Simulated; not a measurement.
# How many bands does the GW gap of Si3N4 (I-43d) need?

Aim: see how the G0W0 gap of Si3N4 (I-43d) on PBE moves with empty bands and screening cutoff, and what each rung costs.

Program: an electronic-structure code. Level of theory: G0W0 on PBE, plane waves, PAW. Results are calculated unless marked as measured.

### Step 1. The structure

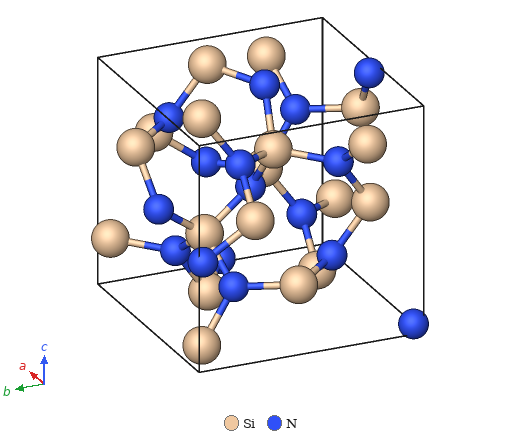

The starting structure, seen from a free direction (silicon light orange, nitrogen blue). This picture shows the conventional cell, with its axes. Bonds to atoms that aren't drawn are left out. Some periodic images of atoms are drawn too.

Coordinates:

```
Si N
1.0
    -3.23735    3.23735    3.23735
     3.23735   -3.23735    3.23735
     3.23735    3.23735   -3.23735
Si N
6 8
Cartesian
  2.4280 3.2374 -1.6187
  -1.6187 2.4280 3.2374
  0.8093 3.2374 1.6187
  1.6187 0.8093 3.2373
  3.2374 -1.6187 2.4280
  3.2374 1.6187 0.8093
  1.8220 1.8220 1.8220
  0.2033 -0.2033 3.0340
  1.4154 4.6527 -1.4154
  3.0340 0.2033 -0.2033
  -1.4154 1.4154 4.6527
  0.2033 0.2033 0.2033
  4.6527 -1.4154 1.4154
  -0.2033 3.0340 0.2033
```

The cell and positions come from the Crystallography Open Database and are kept as given unless a step says otherwise. This is not the form that Si3N4 usually takes at ambient conditions. The default PAW set here is soft_2. Its files were made with PBE.

### Step 2. 200 empty bands, screening to 75 eV

Now the one-shot GW correction: screening in the RPA, then the self-energy of the levels asked for.

The input, input.yaml:

```yaml
crystal:
  lattice:
    - [-3.23735, 3.23735, 3.23735]
    - [3.23735, -3.23735, 3.23735]
    - [3.23735, 3.23735, -3.23735]
  atoms:
    - { symbol: Si, position: [0.25, 0.125, 0.875] }
    - { symbol: Si, position: [0.875, 0.25, 0.125] }
    - { symbol: Si, position: [0.75, 0.375, 0.625] }
    - { symbol: Si, position: [0.625, 0.75, 0.375] }
    - { symbol: Si, position: [0.125, 0.875, 0.25] }
    - { symbol: Si, position: [0.375, 0.625, 0.75] }
    - { symbol: "N", position: [0.5628, 0.5628, 0.5628] }
    - { symbol: "N", position: [0.4372, 0.5, 0.0] }
    - { symbol: "N", position: [0.5, 0.0, 0.9372] }
    - { symbol: "N", position: [0.0, 0.4372, 0.5] }
    - { symbol: "N", position: [0.9372, 0.5, 0.0] }
    - { symbol: "N", position: [0.0628, 0.0628, 0.0628] }
    - { symbol: "N", position: [0.0, 0.9372, 0.5] }
    - { symbol: "N", position: [0.5, 0.0, 0.4372] }
kpoints:
  mp_grid: { grid: [4, 4, 4] }
hamiltonian:
  xc: pbe
scf:
  occupations: { method: fixed }
gw:
  n_empty_bands: 200
  ecut_chi: 75.0
  qp_bands: [v4, c4]
  qp_kpoints: band_edges
  screening: { model: contour_deformation }
```

Command:

```sh
dft run input.yaml --threads 3 --pin off --max-ram 64512MiB --backend cuda --events-out ev --progress --plain --runs-dir out --devices 1 --max-vram 24GiB  # rebuilt from the run's record
```

Numbers of over 12 decimals in the logs are rounded to 6 here.

Output:

```text
GPUs: using 1 of 1 available (devices: 1).
Engine: dft, x86_64-unknown-linux-gnu
Pseudopotentials: kind: paw
Pseudopotential: Si, paw, valence charge 4, recommended cutoff 420 eV (normal), Si.paw
Pseudopotential: N, paw, valence charge 5, recommended cutoff 420 eV (normal), N.paw
Functional definition: PBE
  parameter kappa = 0.804
  parameter beta = 0.066725
  exchange = pbe_x(kappa = kappa, mu = beta*pi^2/3)
  correlation = pbe_c(beta = beta)
device memory: the entry about to start is reckoned to put 2.5 GiB on a device that reports 65.0 GiB free (of which the cap on the GPU budget leaves the run 24.0 GiB)
GPU FFT provider: cuFFT
GPU libraries: cuBLAS 13.8.1, cuFFT 12.4.0, cuSOLVER 12.3.2
Crystal: 14 atoms, lattice volume = 135.715 Å³
Basis set: ecut = 420 eV, 2659 PW (Γ)
Bands: 46, of which v1, the nominal top of the filled ones, is band 32 counted from 1 (31 counted from 0)
Symmetry: 24 space group operations
Space group: I-43d (ITA 220), of the structure as read, at distance tolerance 5.1e-5 Å
k-points: 8 of 64 (time reversal used)
Non-local potential: Si, projectors of the file, l = 0: 2, l = 1: 2, l = 2: 2
Non-local potential: N, projectors of the file, l = 0: 2, l = 1: 2, l = 2: 1
PAW form: soft (Blöchl's): semilocal exchange-correlation on the pseudo side does not see the compensation charge
PAW one-centre angular grid: Si, 110 points (default); XC on 64 Gauss nodes
PAW one-centre angular grid: N, 110 points (default); XC on 64 Gauss nodes
Initial density: superposition of atomic densities (neutral atoms: chi_scale 0, normalization atom), corrected by the library's trained network
Initial wavefunctions: pseudopotential atomic-orbital guess
GPU buffer pool allocated for 64000 grid points (all kernels)
GPU transforms: local potential and band sums: pruned to the plane-wave sphere, on 40×40×40
Functional: x = pbe(κ = 0.804, μ = 0.219515), c = pbe(β = 0.066725)
SCF iter   1: F=—  HF=-6900.411869 eV  |F-HF|=—  |Δ(HF+E_count)|=         —  Δρ=2.55e-3  dr2=4.33e-3  ethr=1.77e-3  ⟨swp⟩=5.0  Hψ=1546  notcnv=0  defer=84
preconditioner: auto → Resta (q_TF=auto, 2.407 Å⁻¹)  ε∞=4.3  [insulator: Δε(μ)=4.105 eV  Ē_g=14.123 eV  n_scr=42 (ndim 8)  ℏωp=25.5 eV  f_vac=0.000  ε∞_Penn≈4.3]
SCF iter   2: F=—  HF=-6900.412139 eV  |F-HF|=—  |Δ(HF+E_count)|=   2.70e-4  Δρ=1.28e-3  dr2=8.26e-4  ethr=6.76e-6  ⟨swp⟩=2.1  Hψ=647  notcnv=0  defer=92
SCF iter   3: F=—  HF=-6900.412639 eV  |F-HF|=—  |Δ(HF+E_count)|=   5.00e-4  Δρ=3.48e-4  dr2=7.74e-5  ethr=1.29e-6  ⟨swp⟩=3.0  Hψ=592  notcnv=0  defer=92
SCF iter   4: F=—  HF=-6900.412680 eV  |F-HF|=—  |Δ(HF+E_count)|=   4.14e-5  Δρ=4.78e-5  dr2=1.39e-6  ethr=1.21e-7  ⟨swp⟩=2.0  Hψ=550  notcnv=0  defer=75
iter 5 did not close the SCF: its close was put off for the readings that it lacked (scf_convergence_deferred on its scf_iter line)
SCF iter   5: F=-6900.412682 eV  HF=-6900.412682 eV  |F-HF|=2.75e-8  |Δ(HF+E_count)|=   1.26e-6  Δρ=5.48e-6  dr2=3.14e-8  ethr=2.17e-9  ⟨swp⟩=3.0  Hψ=592  notcnv=0  defer=75
SCF iter   6: F=-6900.412682 eV  HF=-6900.412682 eV  |F-HF|=2.61e-9  |Δ(HF+E_count)|=   2.85e-8  Δρ=1.79e-6  dr2=3.37e-9  ethr=4.91e-11  ⟨swp⟩=10.6  Hψ=1960  notcnv=0
SCF 1 converged in 6 iterations: F = -6900.412682 eV  dr2 = 3.37e-9
  greatest PAW one-centre occupation: 0.788 electrons in one spin orbital (limit 2), on the N atom at site 10 (counted from 0), in its partial waves of l = 0
device memory: the entry about to start is reckoned to put 3.2 GiB on a device that reports 65.0 GiB free (of which the cap on the GPU budget leaves the run 24.0 GiB)
NSCF: frozen V_eff on 8 k-points
the band table was solved once the SCF had ended and its energy, with any forces and stress, was formed, with the checks that follow a solve (1495 applications of the Hamiltonian). They found nothing against the state; the energy, forces and stress were not computed again (output.eigenvalues in the input reference)
device memory: the entry about to start is reckoned to put 4.6 GiB on a device that reports 65.0 GiB free (of which the cap on the GPU budget leaves the run 24.0 GiB)
NSCF: frozen V_eff on 8 k-points
device memory: the entry about to start is reckoned to put 4.7 GiB on a device that reports 64.7 GiB free (of which the cap on the GPU budget leaves the run 24.0 GiB)
NSCF: frozen V_eff on 8 k-points
G₀W₀ screening: q 1/8
[... further progress lines ...]
SCF converged after 6 iterations
Free energy (F): -6900.412682 eV
Harris-Foulkes:  -6900.412682 eV  (|F-HF|=2.61e-9)
Internal energy: -6900.412682 eV  (E = F + TS)
E sigma→0 (E₀):  -6900.412682 eV
Fermi energy:    9.319223 eV
--- Per-component energies (eV) ---
  E_band       = 139.055625
  E_kinetic    = 1349.083871
  E_local      = -1753.228419  (includes V_loc(G=0)·N_el)
  E_nonlocal   = 508.314196
  E_hartree    = 559.910206
  E_xc         = -826.442598
  E_vxc        = -911.602360  (∫ρ·V_xc dr)
  E_paw        = -4099.748201  (= ΣΔE_a)
  E_vpaw       = -173.332044  (= ΣTr[D̂ρ^β])
  E_aug_tail   = 0.000836  (compensation charges beyond the density's cutoff)
  E_ewald      = -2638.302572
  E_smearing   = -0.000000  (= −TS)
  E_closure    = -0.000000  (closes the sum)
  Σ components = -6900.412682   (vs F -6900.412682, Δ=0.00e0)
--- Band table (eV; the first three rows and the last of 8) ---
  k-point 0: bands = [... 28 lower, 9.1737, 9.1737, 9.1737, 9.2698, 13.9743, 13.9743, 14.0008, 14.0036, ... 10 higher]
  k-point 1: bands = [... 28 lower, 8.4330, 8.7801, 9.2423, 9.2515, 13.5418, 13.6986, 14.4509, 14.8507, ... 10 higher]
  k-point 2: bands = [... 28 lower, 8.0605, 8.0605, 9.3192, 9.3192, 14.3113, 14.3113, 15.2699, 15.2699, ... 10 higher]
  k-point 7: bands = [... 28 lower, 7.4286, 7.4286, 8.1362, 8.1362, 14.7482, 14.7482, 14.7482, 14.7482, ... 10 higher]
--- G₀W₀: contour deformation, 5 samples at zero and on the imaginary axis and 2 off it, 64 q-points, 200 empty bands' worth ---
  eigenvalues of the whole cell's RPA ε∞ on this k-mesh (on a slab, of 1 + 4πα/V) = 4.5328, 4.5328, 4.5328; static W/v taken at q = 0 is 0.220615
  bands read: the sum over 232 bands ends inside a degenerate multiplet in 2 slots, whose members it reads at an even weight; the widest, k=7: bands 231 to 236 (counted from 1) at 2/6 each
  gw.qp_kpoints: band_edges: 8 of 8 stored k-points solved, in 1 pass; an edge of the gap read off the rows below is read off those points alone
    ik  band        ε_KS         Σx   Σc(E_QP)       V_xc       Z   E_QP_lin       E_QP  E_QP is
     0    29      9.1737   -21.7002     3.6477   -17.6385  0.7934     8.7583     8.7597  root
     0    30      9.1737   -21.7002     3.6477   -17.6385  0.7934     8.7583     8.7597  root
     0    31      9.1737   -21.7002     3.6477   -17.6385  0.7934     8.7583     8.7597  root
     0    32      9.2698   -21.7840     3.7278   -17.6235  0.7932     8.8356     8.8371  root
     0    33     13.9743    -6.8365    -4.1759   -11.8935  0.8332    14.8605    14.8553  root
     0    34     13.9743    -6.8365    -4.1759   -11.8935  0.8332    14.8605    14.8553  root
     0    35     14.0008   -11.1161    -4.2400   -16.5096  0.8204    15.1634    15.1543  root
     0    36     14.0036    -8.7910    -4.1621   -14.0050  0.8269    15.0630    15.0556  root
     1    29      8.4330   -21.2945     3.7167   -17.0406  0.7903     7.8933     7.8959  root
     1    30      8.7801   -21.3614     3.6796   -17.1897  0.7930     8.2860     8.2880  root
     1    31      9.2423   -21.7607     3.6566   -17.6979  0.7935     8.8348     8.8361  root
     1    32      9.2515   -21.7912     3.6827   -17.6948  0.7932     8.8364     8.8378  root
     1    33     13.5418    -7.5409    -4.1460   -12.5815  0.8332    14.4416    14.4365  root
     1    34     13.6986    -7.1416    -4.1332   -12.1419  0.8336    14.5705    14.5656  root
     1    35     14.4509    -8.4740    -4.2999   -13.8396  0.8267    15.5245    15.5165  root
     1    36     14.8507    -8.6783    -4.3130   -14.1195  0.8231    15.9883    15.9788  root
     2    29      8.0605   -21.2233     3.7280   -16.9358  0.7914     7.4982     7.5010  root
     2    30      8.0605   -21.2233     3.7280   -16.9358  0.7914     7.4982     7.5010  root
     2    31      9.3192   -21.8790     3.6856   -17.7947  0.7935     8.9193     8.9205  root
     2    32      9.3192   -21.8790     3.6856   -17.7947  0.7935     8.9193     8.9205  root
     2    33     14.3113    -7.3177    -4.2050   -12.4598  0.8291    15.2546    15.2484  root
     2    34     14.3113    -7.3177    -4.2050   -12.4598  0.8291    15.2546    15.2484  root
     2    35     15.2699    -9.0793    -4.4673   -14.7197  0.8208    16.4538    16.4431  root
     2    36     15.2699    -9.0793    -4.4673   -14.7197  0.8208    16.4538    16.4431  root
[...]
7    29      7.4286   -21.0560     3.8970   -16.5068  0.7860     6.7721     6.7765  root
     7    30      7.4286   -21.0560     3.8970   -16.5068  0.7860     6.7721     6.7765  root
     7    31      8.1362   -21.2054     3.8616   -16.7329  0.7873     7.5218     7.5254  root
     7    32      8.1362   -21.2054     3.8616   -16.7329  0.7873     7.5218     7.5254  root
     7    33     14.7482    -6.8128    -4.3880   -12.0995  0.8292    15.6528    15.6468  root
     7    34     14.7482    -6.8128    -4.3880   -12.0995  0.8292    15.6528    15.6468  root
     7    35     14.7482    -6.8128    -4.3880   -12.0995  0.8292    15.6528    15.6468  root
     7    36     14.7482    -6.8128    -4.3880   -12.0995  0.8292    15.6528    15.6468  root
```

The job ended after 6.5 s (1 × NVIDIA H100 80GB HBM3 (shared by 3 runs) with 3 threads of AMD EPYC 7R13 (Zen 3), shared host; peak memory 1.3 GiB).

This step gave:

```yaml
bands_summed: 232
rpa_eps_infinity_on_this_mesh_eigenvalues: 4.533, 4.533, 4.533
plane_waves_in_the_screening_matrix: 201
q_points_in_the_mesh: 64
g0w0_gap_on_the_mesh: 5.323 eV
k_of_the_valence_top: 0, 0, -0.5
k_of_the_conduction_bottom: 0.25, 0.25, -0.25
starting_gap_on_the_mesh: 4.126 eV
z_at_the_valence_top: 0.7935
z_at_the_conduction_bottom: 0.8363
least_direct_g0w0_gap_on_the_computed_points: 5.599 eV
```

The gap on the mesh goes from 4.13 eV to 5.32 eV, a correction of +1.20 eV. Between the two edge states, bare exchange in place of the xc potential would open the gap by 9.02 eV, and correlation takes back 7.83 eV.

### Step 3. 566 empty bands, screening to 150 eV

Another rung: the empty bands reach about as high as the screening cutoff, so the two stay in balance.

Edit input.yaml of step 2 so:

```diff
@@ -27,4 +27,4 @@
 gw:
-  n_empty_bands: 200
-  ecut_chi: 75.0
+  n_empty_bands: 566
+  ecut_chi: 150.0
   qp_bands: [v4, c4]
```

Output:

```text
GPUs: using 1 of 1 available (devices: 1).
[...]
GPU FFT provider: cuFFT
GPU libraries: cuBLAS 13.8.1, cuFFT 12.4.0, cuSOLVER 12.3.2
Crystal: 14 atoms, lattice volume = 135.715 Å³
Basis set: ecut = 420 eV, 2659 PW (Γ)
Bands: 46, of which v1, the nominal top of the filled ones, is band 32 counted from 1 (31 counted from 0)
Symmetry: 24 space group operations
[...]
k-points: 8 of 64 (time reversal used)
[...]
GPU buffer pool allocated for 64000 grid points (all kernels)
[...]
SCF iter   1: F=—  HF=-6900.411869 eV  |F-HF|=—  |Δ(HF+E_count)|=         —  Δρ=2.55e-3  dr2=4.33e-3  ethr=1.77e-3  ⟨swp⟩=5.0  Hψ=1546  notcnv=0  defer=84
[...]
SCF iter   6: F=-6900.412682 eV  HF=-6900.412682 eV  |F-HF|=2.61e-9  |Δ(HF+E_count)|=   2.85e-8  Δρ=1.79e-6  dr2=3.37e-9  ethr=4.91e-11  ⟨swp⟩=10.6  Hψ=1960  notcnv=0
SCF 1 converged in 6 iterations: F = -6900.412682 eV  dr2 = 3.37e-9
[...]
NSCF: frozen V_eff on 8 k-points
[...]
G₀W₀ screening: q 1/8
[... further progress lines ...]
SCF converged after 6 iterations
Free energy (F): -6900.412682 eV
[...]
Internal energy: -6900.412682 eV  (E = F + TS)
E sigma→0 (E₀):  -6900.412682 eV
Fermi energy:    9.319223 eV
[...]
--- Band table (eV; the first three rows and the last of 8) ---
  k-point 0: bands = [... 28 lower, 9.1737, 9.1737, 9.1737, 9.2698, 13.9743, 13.9743, 14.0008, 14.0036, ... 10 higher]
  k-point 1: bands = [... 28 lower, 8.4330, 8.7801, 9.2423, 9.2515, 13.5418, 13.6986, 14.4509, 14.8507, ... 10 higher]
  k-point 2: bands = [... 28 lower, 8.0605, 8.0605, 9.3192, 9.3192, 14.3113, 14.3113, 15.2699, 15.2699, ... 10 higher]
  k-point 7: bands = [... 28 lower, 7.4286, 7.4286, 8.1362, 8.1362, 14.7482, 14.7482, 14.7482, 14.7482, ... 10 higher]
[...]
0    29      9.1737   -21.7002     3.1861   -17.6385  0.7870     8.2916     8.2981  root
     0    30      9.1737   -21.7002     3.1861   -17.6385  0.7870     8.2916     8.2981  root
     0    31      9.1737   -21.7002     3.1861   -17.6385  0.7870     8.2916     8.2981  root
     0    32      9.2698   -21.7840     3.2696   -17.6235  0.7866     8.3723     8.3789  root
     0    33     13.9743    -6.8365    -4.4267   -11.8935  0.8316    14.6071    14.6045  root
     0    34     13.9743    -6.8365    -4.4267   -11.8935  0.8316    14.6071    14.6045  root
     0    35     14.0008   -11.1161    -4.5060   -16.5096  0.8140    14.8935    14.8883  root
     0    36     14.0036    -8.7910    -4.4319   -14.0050  0.8234    14.7898    14.7858  root
[...]
7    33     14.7482    -6.8128    -4.6263   -12.0995  0.8274    15.4116    15.4085  root
     7    34     14.7482    -6.8128    -4.6263   -12.0995  0.8274    15.4116    15.4085  root
     7    35     14.7482    -6.8128    -4.6263   -12.0995  0.8274    15.4116    15.4085  root
     7    36     14.7482    -6.8128    -4.6263   -12.0995  0.8274    15.4116    15.4085  root
```

Elapsed: 23 s, on 1 × NVIDIA H100 80GB HBM3 (shared by 3 runs) with 3 threads; peak memory 2.3 GiB.

This step gave:

```
bands summed                                 : 598
RPA ε∞ on this mesh (eigenvalues)            : 4.435, 4.435, 4.435
plane waves in the screening matrix          : 555
q-points in the mesh                         : 64
G0W0 gap on the mesh                         : 5.573 eV
k of the valence top                         : 0, 0, -0.5
k of the conduction bottom                   : 0.25, 0.25, -0.25
starting gap on the mesh                     : 4.126 eV
Z at the valence top                         : 0.7869
Z at the conduction bottom                   : 0.8349
least direct G0W0 gap on the computed points : 5.822 eV
```

Against the run with 4×4×4 mesh, 200 empty bands, screening to 75 eV, the gap moves by +0.25 eV.

### Step 4. Changing the frequency model: 4×4×4 mesh, 566 empty bands, screening to 150 eV, plasmon pole

A plasmon pole stands in for the full frequency dependence of the screening; this run shows what that costs in accuracy.

Edit input.yaml of step 3 so:

```diff
@@ -31,2 +31,2 @@
   qp_kpoints: band_edges
-  screening: { model: contour_deformation }
+  screening: { model: godby_needs }
```

Output:

```text
GPUs: using 1 of 1 available (devices: 1).
[...]
GPU FFT provider: cuFFT
GPU libraries: cuBLAS 13.8.1, cuFFT 12.4.0, cuSOLVER 12.3.2
Crystal: 14 atoms, lattice volume = 135.715 Å³
Basis set: ecut = 420 eV, 2659 PW (Γ)
Bands: 46, of which v1, the nominal top of the filled ones, is band 32 counted from 1 (31 counted from 0)
Symmetry: 24 space group operations
[...]
k-points: 8 of 64 (time reversal used)
[...]
0    36     14.0036    -8.7910    -4.3938   -14.0050  0.8292    14.8268    14.8238  root
[...]
7    33     14.7482    -6.8128    -4.5913   -12.0995  0.8347    15.4458    15.4435  root
     7    34     14.7482    -6.8128    -4.5913   -12.0995  0.8347    15.4458    15.4435  root
     7    35     14.7482    -6.8128    -4.5913   -12.0995  0.8347    15.4458    15.4435  root
     7    36     14.7482    -6.8128    -4.5913   -12.0995  0.8347    15.4458    15.4435  root
[key lines of the parts left out:]
SCF converged after 6 iterations
Free energy (F): -6900.412682 eV
Fermi energy:    9.319223 eV
```

Wall time 41 s (1 × NVIDIA H100 80GB HBM3 (shared by 3 runs) with 3 threads); peak memory 3.8 GiB; 88 s of CPU time.

Numbers from this step:

```yaml
bands_summed: 598
plasmon_pole_fit_frequency: 25.50 eV
rpa_eps_infinity_on_this_mesh_eigenvalues: 4.435, 4.435, 4.435
plane_waves_in_the_screening_matrix: 555
g0w0_gap_on_the_mesh: 5.522 eV
k_of_the_valence_top: 0, 0, -0.5
k_of_the_conduction_bottom: 0.25, 0.25, -0.25
starting_gap_on_the_mesh: 4.126 eV
least_direct_g0w0_gap_on_the_computed_points: 5.776 eV
```

Against the run with 4×4×4 mesh, 566 empty bands, screening to 150 eV, the gap moves by −0.05 eV.

### Step 5. Side by side

Times are wall times on 1 × NVIDIA H100 80GB HBM3 (shared by 3 runs) with 3 threads of AMD EPYC 7R13 (Zen 3), shared host, good to a factor of about two.

| mesh | files | frequency | bands summed | cutoff (eV) | start (eV) | G0W0 (eV) | time | host memory (GiB) |
| --- | --- | --- | --- | --- | --- | --- | --- | --- |
| 4×4×4 | default PAW | contour deformation | 232 | 75 | 4.126 | 5.323 | 6.5 s | 1.3 |
| 4×4×4 | default PAW | contour deformation | 598 | 150 | 4.126 | 5.573 | 23 s | 2.3 |
| 4×4×4 | default PAW | plasmon pole | 598 | 150 | 4.126 | 5.522 | 41 s | 3.8 |

The parts of the quasiparticle energy at the two band edges (eV; QP = start + Σx + Σc − Vxc):

| run | edge | start | Σx | Σc | Vxc | Z | QP |
| --- | --- | --- | --- | --- | --- | --- | --- |
| 232 bands | valence top | 9.32 | -21.88 | 3.69 | -17.79 | 0.79 | 8.92 |
| 232 bands | conduction bottom | 13.45 | -6.72 | -4.14 | -11.66 | 0.84 | 14.24 |
| 598 bands | valence top | 9.32 | -21.88 | 3.22 | -17.79 | 0.79 | 8.45 |
| 598 bands | conduction bottom | 13.45 | -6.72 | -4.36 | -11.66 | 0.83 | 14.03 |

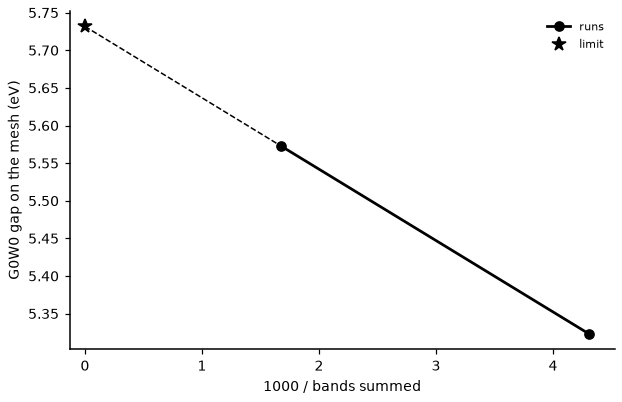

The gap against one over the number of bands; the dashed line carries the two highest rungs to the limit.

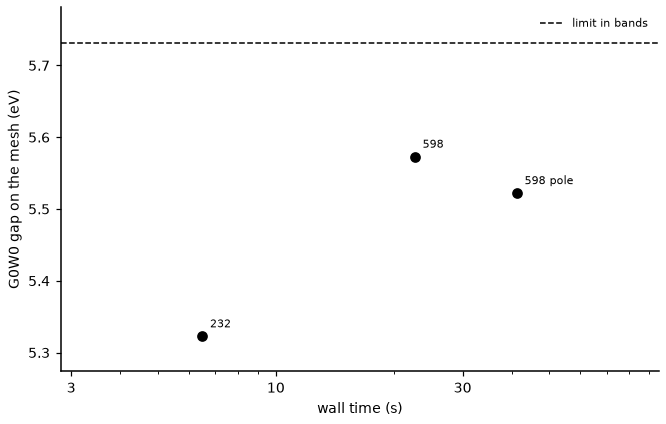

Result against wall time.

### Step 6. What came out

```json
{"232 bands, 75 eV": "5.323 eV", "598 bands, 150 eV": "5.573 eV", "estimated limit in bands and cutoff": "5.73 eV", "mesh and start": "4×4×4, PBE"}
```

In words: A line in one over the bands through the two rungs gives 5.73 eV, +0.16 eV from the top rung; with two points alone it is an unchecked estimate. The rungs stand 0.41 eV (232 bands) and 0.16 eV (598 bands) from it. From 232 to 598 bands the gap moves by +0.25 eV while the time grows 3.5-fold. Σc changes by −0.47 eV at the valence top and −0.22 eV at the conduction bottom, so the valence edge carries most of the change. The plasmon-pole model gives −0.05 eV against contour deformation, 4 % of the correction, and saved no time in this program. The 4×4×4 mesh misses a band edge: over a band path and its finer mesh (run apart) the PBE gap is 4.06 eV, so the G0W0 gap over the zone may lie about 0.06 eV below its value on the mesh.

[Paths, hosts, dates, memory and timing lines, banners, echoed tables and standing remarks are left out of the program output.]

[Logs are printed without paths, hosts, clocks, repeated set-up lines and the standing remarks that a program may print on its own settings, such as how far it seeks lower states.]

[Runs of the session that timed out or met a known fault of the program may be left out.]

[Cells called generated may have been cut or substituted from an entry of the Crystallography Open Database or the Materials Project.]

[Hosts, paths, dates, database ids (printed as entryN), source tags and the programs' standing remarks are cut or masked in the printed files.]
